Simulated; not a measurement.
# Atoms in BaTe

BaTe (space group Pm3̄m, No. 221), with a = 4.115 Å. The picture shows the structure after relaxing cell and atoms with LDA.

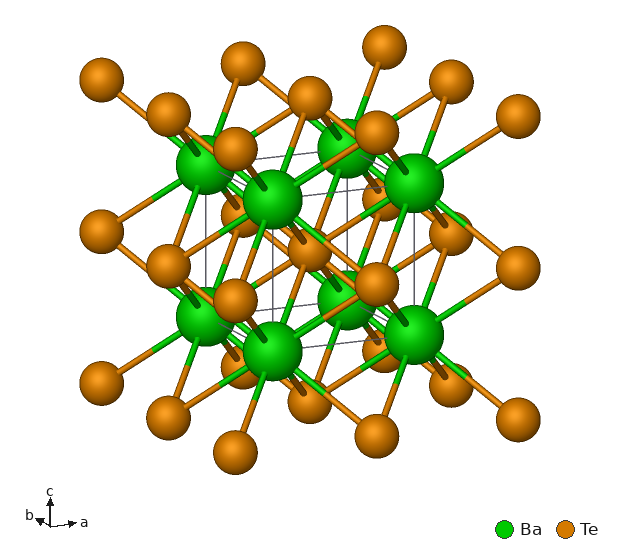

Thin lines mark the conventional cell. Atoms beyond the cell are drawn where they complete the neighbours of those inside.

## Exercises

1. How many Te atoms surround each Ba, and how are they arranged?
2. And seen from Te: to which atoms is it bound?
3. Which formula do these two numbers give?

## Answers

1. Eight Te, at the corners of a regular cube, 3.56 Å away.
2. To eight Ba.
3. Each Ba has 8 bonds to Te and each Te has 8 to Ba, so there is 8/8 = 1 Te for each Ba: BaTe.

This is not the usual form of BaTe, which has the space group Fm3̄m.

The run (cell relaxation, LDA, BaTe, 2 atoms, k-mesh 6×6×6, cutoff 1120 eV) took 7.4 s on 4 threads of Arm Neoverse V2, shared host.
